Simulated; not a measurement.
# Mode Grüneisen parameters of AgBr

AgBr, cubic, space group Fm3̄m (No. 225), with a = 5.584 Å. Phonons computed with LDA from force constants that density-functional perturbation theory gave on 4 × 4 × 4 wavevectors (a plane-wave cutoff of 420 eV and 12 × 12 × 12 k-points).

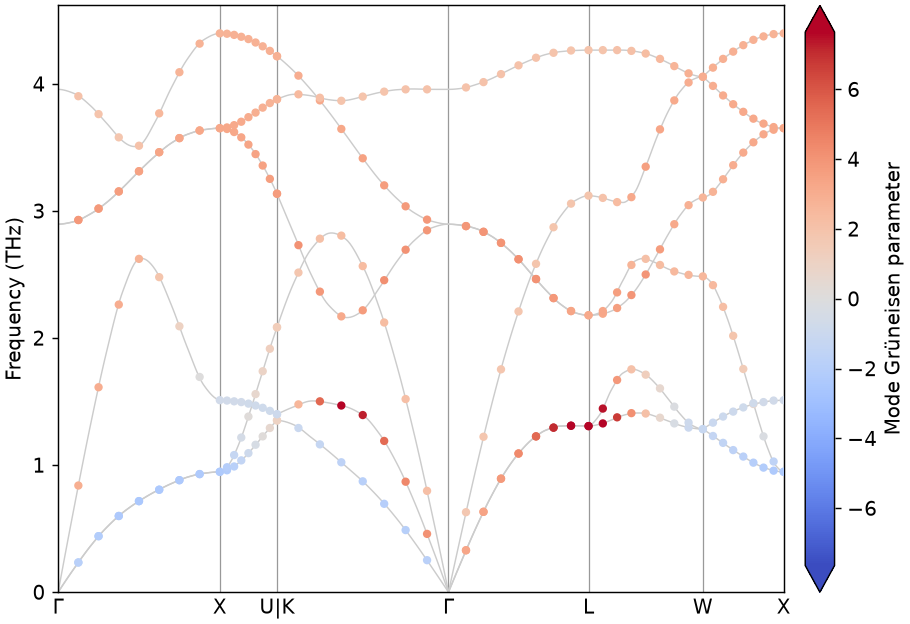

The Grüneisen parameter of a mode, −d ln ω / d ln V, tells how its frequency responds to a change of volume; here it comes from phonons at 98.5 and 101.5 % of the volume. Apart from Γ itself it runs on this path from −2.47 (between Γ and X, about 50 % of the way from Γ, 0.72 THz) to 9.86 (at L, 1.31 THz). 23 % of the points are negative: these modes stiffen as the crystal expands, and where they dominate, at low temperature, they can make it contract on heating.

Measured cost: 5.2 min on 4 threads of Arm Neoverse V1, shared host (DFPT phonons, LDA, AgBr, 2 atoms, k-mesh 12×12×12, cutoff 420 eV, q-mesh 4×4×4).
